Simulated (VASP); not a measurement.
**SbSi$_{7}$O$_{16}$ (charge −1): single-point calculation (part 1 of 3)**

- system: SbSi$_{7}$O$_{16}$ (defect cell, 24 atoms in the cell, total charge −1)
- method: Kohn-Sham DFT of a periodic cell, PBE, VASP PAW PBE potentials, recommended, no spin polarisation (VASP 6.6.1)

The structure derives from an entry of the Crystallography Open Database. It belongs to a series of runs on one base structure; here: Sb on a Si site, charge -1, ions relaxed.

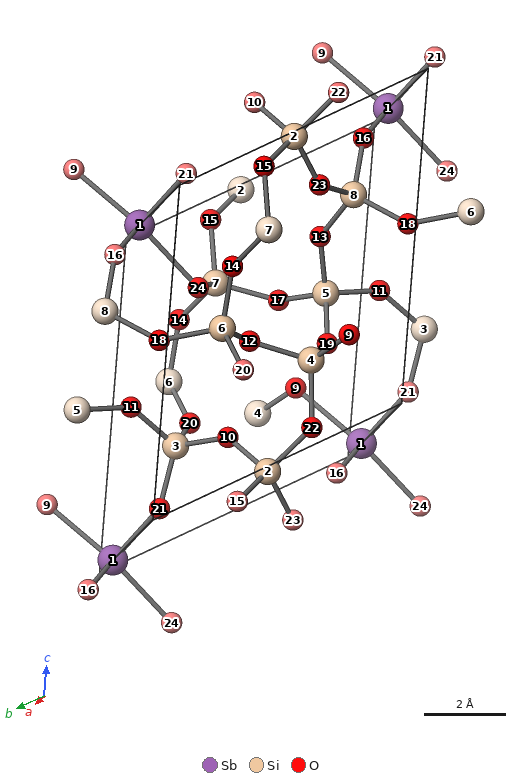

**Figure 1.** The structure (ball-and-stick view of the reduced cell, seen at an oblique angle; neighbours outside the cell are drawn fainter; atoms are numbered from 1 in the order of the input). Near neighbours in the crystal (not all of them lie inside the picture): Sb has 4 O at 2.01 to 2.18 Å; Si has 4 O at 1.60 to 1.67 Å; O has 1 Sb at 2.01 to 2.18 Å and 1 Si at 1.60 to 1.61 Å; O has 2 Si at 1.61 to 1.67 Å.

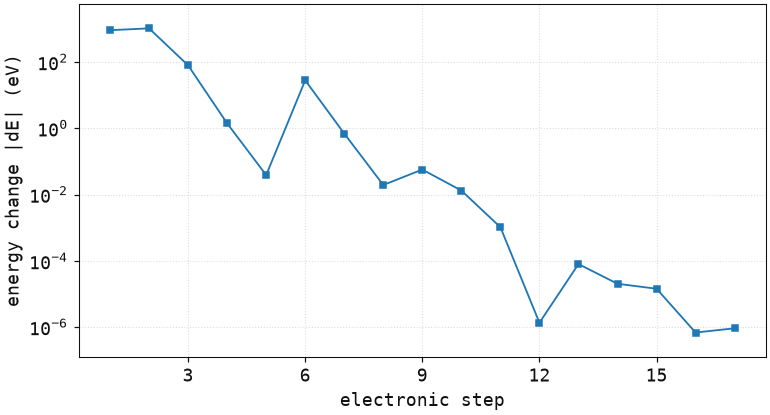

**Figure 2.** Convergence of the self-consistent field: energy change |dE| against the electronic step. It takes 17 electronic steps. The density is held fixed in the first few steps, and dE rises again when its update begins.

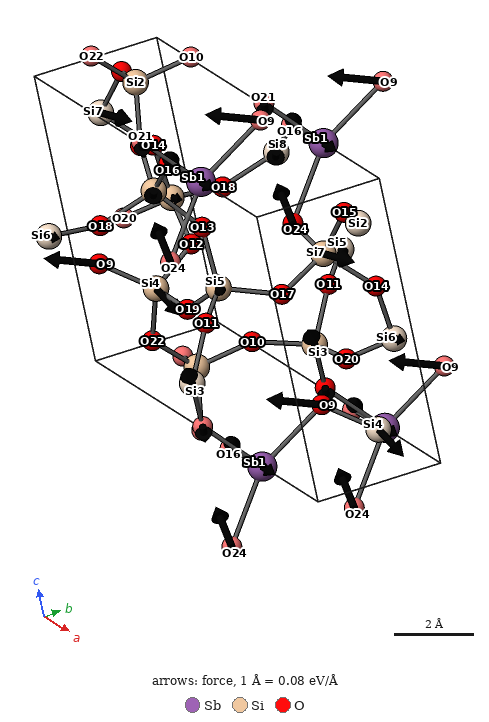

**Figure 3.** Forces on the atoms as black arrows (ball-and-stick view of the reduced cell, seen slightly off an axis; neighbours outside the cell are drawn fainter; atoms are numbered from 1 in the order of the input); the smallest are left out. The largest act on O9, O24 (0.12 eV/Å); Si4, Si7 (0.08 eV/Å); Si3, Si8 (0.06 eV/Å); O16, O21 (0.05 eV/Å). The geometry is not a stationary point of this energy.

These pictures come from the run below.

### INCAR
```
SYSTEM = Si7SbO16
PREC = Accurate
ENCUT = 520
EDIFF = 1E-6
ISMEAR = -1
SIGMA = 0.01
LREAL = Auto
LASPH = .True.
NELM = 100
ALGO = Fast
ISIF = 2
LWAVE = .False.
LCHARG = .True.
GGA = PE
LELF = .True.
LVHAR = .True.
NELECT = 130.0
NBANDS = 82
```

### KPOINTS
```
Automatic mesh
0
Gamma
  3 3 3
  0 0 0
```

### POSCAR
```
Si7SbO16
1.0
    0.0000000000      4.9820000000      6.9630000000
    4.9820000000      0.0000000000      6.9630000000
    4.9820000000      4.9820000000      0.0000000000
Sb Si O
1 7 16
Direct
    0.0000000000      0.0000000000      0.2504085090
    0.5000000000      0.5000000000      0.8197673342
    0.4468876325      0.8040221427      0.3884479091
    0.9179692173      0.3613492538      0.8499590107
    0.2626676367      0.2381993247      0.4400515479
    0.7373323633      0.7618006753      0.9409185092
    0.0820307827      0.6386507462      0.1292774818
    0.5531123675      0.1959778573      0.6393576843
    0.0357567269      0.2503234136      0.0422051273
    0.5526003242      0.6305856553      0.5931058566
    0.4329625618      0.0032609472      0.3858131905
    0.8209477522      0.6119103800      0.7874309637
    0.3888939387      0.2916966925      0.4941465724
    0.9298588346      0.7444976794      0.9637950968
    0.2869585458      0.6498793418      0.9826712453
    0.7793694759      0.1434956421      0.4952389984
    0.1790522478      0.3880896200      0.2202890959
    0.5670374382      0.9967390528      0.8220366994
    0.0701411654      0.2555023206      0.6381516107
    0.6111060613      0.7083033075      0.1747372036
    0.2206305241      0.8565043579      0.4181041164
    0.7130414542      0.3501206582      0.9195091329
    0.4473996758      0.3694143447      0.7762918360
    0.9642432731      0.7496765864      0.3282852679
```

Launched with:
```bash
cat potpaw_PBE.64/Sb/POTCAR potpaw_PBE.64/Si/POTCAR potpaw_PBE.64/O/POTCAR > POTCAR
mpirun -np 1 vasp_std > vasp.out
```

### OSZICAR
```
N       E                     dE             d eps       ncg     rms          rms(c)
DAV:   1     0.917337271014E+03    0.91734E+03   -0.66247E+04  1640   0.145E+03
DAV:   2    -0.125500238646E+03   -0.10428E+04   -0.10181E+04  2124   0.332E+02
DAV:   3    -0.205161122165E+03   -0.79661E+02   -0.79273E+02  1936   0.102E+02
DAV:   4    -0.206573040463E+03   -0.14119E+01   -0.14080E+01  1992   0.145E+01
DAV:   5    -0.206611826734E+03   -0.38786E-01   -0.38746E-01  1944   0.236E+00    0.401E+01
RMM:   6    -0.178427789609E+03    0.28184E+02   -0.10734E+02  1752   0.329E+01    0.173E+01
RMM:   7    -0.179122339122E+03   -0.69455E+00   -0.12409E+01  1941   0.102E+01    0.801E+00
RMM:   8    -0.179102891200E+03    0.19448E-01   -0.13524E+00  1964   0.434E+00    0.191E+00
RMM:   9    -0.179159897127E+03   -0.57006E-01   -0.38609E-01  1994   0.226E+00    0.723E-01
RMM:  10    -0.179173104454E+03   -0.13207E-01   -0.14039E-01  2128   0.103E+00    0.481E-01
RMM:  11    -0.179174137543E+03   -0.10331E-02   -0.25866E-02  1937   0.606E-01    0.121E-01
RMM:  12    -0.179174138893E+03   -0.13496E-05   -0.51876E-03  2123   0.226E-01    0.717E-02
RMM:  13    -0.179174218681E+03   -0.79788E-04   -0.82258E-04  1999   0.101E-01    0.347E-02
RMM:  14    -0.179174238930E+03   -0.20249E-04   -0.25533E-04  1969   0.569E-02    0.303E-02
RMM:  15    -0.179174224576E+03    0.14354E-04   -0.66659E-05  1993   0.290E-02    0.103E-02
RMM:  16    -0.179174225259E+03   -0.68298E-06   -0.25155E-05  2011   0.169E-02    0.890E-03
RMM:  17    -0.179174226177E+03   -0.91796E-06   -0.63117E-06  1716   0.771E-03
   1 F= -.17917423E+03 E0= -.17917423E+03  d E =-.691958E-14
```

### Parts of OUTCAR
```
SYSTEM = Si7SbO16
   PREC = Accurate
   ENCUT = 520
   EDIFF = 1E-6
   ISMEAR = -1
   LREAL = Auto
   LASPH = .True.
   NELM = 100
   ISIF = 2
   GGA = PE
   NELECT = 130.0

 ion  position               nearest neighbor table
   1  0.000  0.000  0.250-  16 2.01  21 2.01  24 2.18   9 2.18   7 3.10   4 3.10   3 3.41   8 3.41

   2  0.500  0.500  0.820-  10 1.61  23 1.61  15 1.64  22 1.64   4 3.01   7 3.01   3 3.05   8 3.05

   3  0.447  0.804  0.388-  21 1.61  11 1.62  10 1.62  20 1.63   2 3.05   5 3.05   6 3.09   1 3.41

   4  0.918  0.361  0.850-   9 1.60  12 1.63  19 1.64  22 1.67   6 2.92   2 3.01   5 3.09   1 3.10

   5  0.263  0.238  0.440-  11 1.62  17 1.62  19 1.63  13 1.63   7 2.92   3 3.05   4 3.09   8 3.09

   6  0.737  0.762  0.941-  18 1.62  12 1.62  14 1.63  20 1.63   4 2.92   8 3.05   7 3.09   3 3.09

   7  0.082  0.639  0.129-  24 1.60  17 1.63  14 1.64  15 1.67   5 2.92   2 3.01   6 3.09   1 3.10

   8  0.553  0.196  0.639-  16 1.61  18 1.62  23 1.62  13 1.63   2 3.05   6 3.05   5 3.09   1 3.41

   9  0.036  0.250  0.042-   4 1.60   1 2.18
  10  0.553  0.631  0.593-   2 1.61   3 1.62
  11  0.433  0.003  0.386-   5 1.62   3 1.62
  12  0.821  0.612  0.787-   6 1.62   4 1.63
  13  0.389  0.292  0.494-   5 1.63   8 1.63
  14  0.930  0.744  0.964-   6 1.63   7 1.64
  15  0.287  0.650  0.983-   2 1.64   7 1.67
  16  0.779  0.143  0.495-   8 1.61   1 2.01
  17  0.179  0.388  0.220-   5 1.62   7 1.63
  18  0.567  0.997  0.822-   6 1.62   8 1.62
  19  0.070  0.256  0.638-   5 1.63   4 1.64
  20  0.611  0.708  0.175-   6 1.63   3 1.63
  21  0.221  0.857  0.418-   3 1.61   1 2.01
  22  0.713  0.350  0.920-   2 1.64   4 1.67
  23  0.447  0.369  0.776-   2 1.61   8 1.62
  24  0.964  0.750  0.328-   7 1.60   1 2.18

  LATTYP: Found a body centered tetragonal cell.
 ALAT       =     7.0456119677
 C/A-ratio  =     1.9765493847

  Lattice vectors:

 A1 = (  -4.9820000000,   0.0000000000,   6.9630000000)
 A2 = (   4.9820000000,   0.0000000000,   6.9630000000)
 A3 = (   0.0000000000,   4.9820000000,  -6.9630000000)

Analysis of symmetry for initial positions (statically):
=====================================================================
 Subroutine PRICEL returns:
 Original cell was already a primitive cell.

 Routine SETGRP: Setting up the symmetry group for a
 body centered tetragonal supercell.

 Subroutine GETGRP returns: Found  2 space group operations
 (whereof  2 operations were pure point group operations)
 out of a pool of 16 trial point group operations.

The static configuration has the point symmetry C_2 .

Analysis of symmetry for dynamics (positions and initial velocities):
=====================================================================
 Subroutine PRICEL returns:
 Original cell was already a primitive cell.

 Routine SETGRP: Setting up the symmetry group for a
 body centered tetragonal supercell.

 Subroutine GETGRP returns: Found  2 space group operations
 (whereof  2 operations were pure point group operations)
 out of a pool of 16 trial point group operations.

The dynamic configuration has the point symmetry C_2 .

 Subroutine INISYM returns: Found  2 space group operations
 (whereof  2 operations are pure point group operations),
 and found     1 'primitive' translations

----------------------------------------------------------------------------------------

                                     Primitive cell

  volume of cell :     345.6478

  direct lattice vectors                    reciprocal lattice vectors
     0.000000000  4.982000000  6.963000000    -0.100361301  0.100361301  0.071808129
     4.982000000  0.000000000  6.963000000     0.100361301 -0.100361301  0.071808129
     4.982000000  4.982000000  0.000000000     0.100361301  0.100361301 -0.071808129

  length of vectors
     8.561757588  8.561757588  7.045611968     0.159063474  0.159063474  0.159063474

  position of ions in fractional coordinates (direct lattice)
     0.000000000  0.000000000  0.250408509
     0.500000000  0.500000000  0.819767334
     0.446887633  0.804022143  0.388447909
     0.917969217  0.361349254  0.849959011
     0.262667637  0.238199325  0.440051548
     0.737332363  0.761800675  0.940918509
     0.082030783  0.638650746  0.129277482
     0.553112367  0.195977857  0.639357684
     0.035756727  0.250323414  0.042205127
     0.552600324  0.630585655  0.593105857
     0.432962562  0.003260947  0.385813191
     0.820947752  0.611910380  0.787430964
     0.388893939  0.291696692  0.494146572
     0.929858835  0.744497679  0.963795097
     0.286958546  0.649879342  0.982671245
     0.779369476  0.143495642  0.495238998
     0.179052248  0.388089620  0.220289096
     0.567037438  0.996739053  0.822036699
     0.070141165  0.255502321  0.638151611
     0.611106061  0.708303308  0.174737204
     0.220630524  0.856504358  0.418104116
     0.713041454  0.350120658  0.919509133
     0.447399676  0.369414345  0.776291836
     0.964243273  0.749676586  0.328285268

  ion indices of the primitive-cell ions
   primitive index   ion index
                 1           1
                 2           2
                 3           3
                 4           4
                 5           5
                 6           6
                 7           7
                 8           8
                 9           9
                10          10
                11          11
                12          12
                13          13
                14          14
                15          15
                16          16
                17          17
                18          18
                19          19
                20          20
                21          21
                22          22
                23          23
                24          24

----------------------------------------------------------------------------------------

 KPOINTS: Automatic mesh

Automatic generation of k-mesh.
 Grid dimensions read from file:
 generate k-points for:    3    3    3

 Generating k-lattice:

  Cartesian coordinates                     Fractional coordinates (reciprocal lattice)
    -0.033453767  0.033453767  0.023936043     0.333333333  0.000000000  0.000000000
     0.033453767 -0.033453767  0.023936043     0.000000000  0.333333333  0.000000000
     0.033453767  0.033453767 -0.023936043     0.000000000  0.000000000  0.333333333

  Length of vectors
     0.053021158  0.053021158  0.053021158

  Shift w.r.t. Gamma in fractional coordinates (k-lattice)
     0.000000000  0.000000000  0.000000000

 Subroutine IBZKPT returns following result:
 ===========================================

 Found     10 irreducible k-points:

 Following reciprocal coordinates:
            Coordinates               Weight
  0.000000  0.000000  0.000000      1.000000
  0.333333  0.000000  0.000000      2.000000
  0.000000  0.000000 -0.333333      4.000000
  0.000000  0.333333  0.000000      2.000000
  0.333333  0.333333  0.000000      2.000000
 -0.333333  0.333333  0.000000      2.000000
  0.333333  0.333333 -0.333333      2.000000
  0.333333  0.000000  0.333333      4.000000
 -0.333333  0.000000  0.333333      4.000000
  0.000000 -0.333333  0.333333      4.000000
   k-points           NKPTS =     10   k-points in BZ     NKDIM =     10   number of bands    NBANDS=     82
   number of dos      NEDOS =    301   number of ions     NIONS =     24
   total plane-waves  NPLWV = 221184
   dimension x,y,z NGX =    64 NGY =   64 NGZ =   54
   dimension x,y,z NGXF=   128 NGYF=  128 NGZF=  108
   ions per type =               1   7  16
   NGX,Y,Z   is equivalent  to a cutoff of  12.43, 12.43, 12.74 a.u.
   NGXF,Y,Z  is equivalent  to a cutoff of  24.85, 24.85, 25.48 a.u.
 SYSTEM =  Si7SbO16
   PREC   = accura    normal or accurate (medium, high low for compatibility)
   ISTART =      0    job   : 0-new  1-cont  2-samecut
   ICHARG =      2    charge: 1-file 2-atom 10-const
   ISPIN  =      1    spin polarized calculation?
   LNONCOLLINEAR =      F non collinear calculations
   LSORBIT =      F    spin-orbit coupling
   LASPH  =      T    aspherical Exc in radial PAW
   ENCUT  =  520.0 eV  38.22 Ry    6.18 a.u.  15.92 15.92 13.10*2*pi/ulx,y,z
   NELM   =    100;   NELMIN=  2; NELMDL= -5     # of ELM steps
   EDIFF  = 0.1E-05   stopping-criterion for ELM
   LREAL  =      T    real-space projection
   EDIFFG = 0.1E-04   stopping-criterion for IOM
   NSW    =      0    number of steps for IOM
   IBRION =     -1    ionic relax: 0-MD 1-quasi-New 2-CG
   NFREE  =      0    steps in history (QN), initial steepest desc. (CG)
   ISIF   =      2    stress and relaxation
   ISYM   =      2    0-nonsym 1-usesym 2-fastsym
   POTIM  = 0.5000    time-step for ionic-motion
   TEBEG  =    0.0;   TEEND  =   0.0 temperature during run
   PSTRESS=    0.0 pullay stress
   NELECT =     130.0000    total number of electrons
   NUPDOWN=      -1.0000    fix difference up-down
   EMIN   =  10.00;   EMAX   =-10.00  energy-range for DOS
   EFERMI =   0.00;   METHOD = LEGACY
   ISMEAR =    -1;   SIGMA  =   0.01  broadening in eV -4-tet -1-fermi 0-gaus
   EFERMI_NEDOS =   21; number of points for ismear=-14 and -15
   IALGO  =     68    algorithm
   IMIX   =      4    mixing-type and parameters
     AMIX     =   0.40;   BMIX     =  1.00
     AMIX_MAG =   1.60;   BMIX_MAG =  1.00
  volume/ion in A,a.u.               =      14.40        97.19
  Fermi-wavevector in a.u.,A,eV,Ry     =   1.181711  2.233110 18.999737  1.396441
  Thomas-Fermi vector in A             =   2.317979
   LORBIT       =      0    0 simple, 1 ext, 2 COOP (PROOUT), +10 PAW based schemes
   GGA     = PE    functional components
   LHFCALC =     F    Hartree Fock is set to
   AEXX    =    0.0000 exact exchange contribution
   IVDW    =     0    specifies the selected vdW correction
   LEPSILON=     F    determine dielectric tensor
   LRPA    =     F    only Hartree local field effects (RPA)
 non-spin polarized calculation
 RMM-DIIS sequential band-by-band and
  energy-cutoff  :      520.00
  volume of cell :      345.65
 maximum number of plane-waves:      9331
   NGX = 31   NGY = 31   NGZ = 27

 number of electron     130.0000003 magnetization

 Free energy of the ion-electron system (eV)
  ---------------------------------------------------
  ext. energy  EPLUGINS =         0.00000000
  ---------------------------------------------------
  free energy    TOTEN  =      -179.17422618 eV

  energy without entropy =     -179.17422618  energy(sigma->0) =     -179.17422618

 E-fermi :   2.9872     XC(G=0):  -8.7379     alpha+bet : -9.3687

 val. band max:        2.6859624677   @ k =   0.3333   0.3333  -0.3333
 cond. band min:       6.1320308544   @ k =   0.3333   0.0000   0.0000
 fundamental gap:      3.4460683867
 Fermi energy:         2.9871505659

 k-point     1 :       0.0000    0.0000    0.0000
  band No.  band energies     occupation
      1     -18.8515      2.00000
      2     -18.0511      2.00000
      3     -18.0494      2.00000
      4     -17.9549      2.00000
      5     -17.8402      2.00000
      6     -17.8023      2.00000
      7     -16.9591      2.00000
      8     -16.9401      2.00000
      9     -16.8929      2.00000
     10     -16.8320      2.00000
     11     -16.8162      2.00000
     12     -16.8003      2.00000
     13     -16.6135      2.00000
     14     -16.1085      2.00000
     15     -15.3748      2.00000
     16     -15.3635      2.00000
     17      -8.5069      2.00000
     18      -6.9609      2.00000
     19      -6.7875      2.00000
     20      -6.6976      2.00000
     21      -6.6351      2.00000
     22      -6.3064      2.00000
     23      -6.1978      2.00000
     24      -5.0473      2.00000
     25      -4.9566      2.00000
     26      -4.8789      2.00000
     27      -4.3796      2.00000
     28      -4.3325      2.00000
     29      -4.2097      2.00000
     30      -3.6380      2.00000
     31      -3.1042      2.00000
     32      -3.0403      2.00000
     33      -2.6740      2.00000
     34      -2.5191      2.00000
     35      -2.4953      2.00000
     36      -2.4150      2.00000
     37      -2.3563      2.00000
     38      -2.2327      2.00000
     39      -2.2122      2.00000
     40      -1.7560      2.00000
     41      -1.7241      2.00000
     42      -1.7177      2.00000
     43      -1.6935      2.00000
     44      -1.4194      2.00000
     45      -1.3539      2.00000
     46      -1.3176      2.00000
     47      -1.0325      2.00000
     48      -1.0278      2.00000
     49      -0.8186      2.00000
     50      -0.8080      2.00000
     51      -0.7415      2.00000
     52      -0.6775      2.00000
     53      -0.6552      2.00000
     54      -0.4795      2.00000
     55      -0.3083      2.00000
     56      -0.0818      2.00000
     57      -0.0711      2.00000
     58       0.0238      2.00000
     59       0.0278      2.00000
     60       0.0977      2.00000
     61       0.2113      2.00000
     62       0.3140      2.00000
     63       0.7407      2.00000
     64       0.8530      2.00000
     65       2.5028      2.00000
     66       6.4015      0.00000
     67       6.5912      0.00000
     68       6.9472      0.00000
     69       7.9950      0.00000
     70       9.2547      0.00000
     71       9.4376      0.00000
     72       9.5845      0.00000
     73       9.5860      0.00000
     74       9.7968      0.00000
     75       9.8932      0.00000
     76      10.0893      0.00000
     77      10.1831      0.00000
```

Run time: the PBE single point behind this (24 atoms in its input) took 9 min on one MPI rank of Intel Xeon 6975P-C (Granite Rapids). The host was shared, so the time is rough.
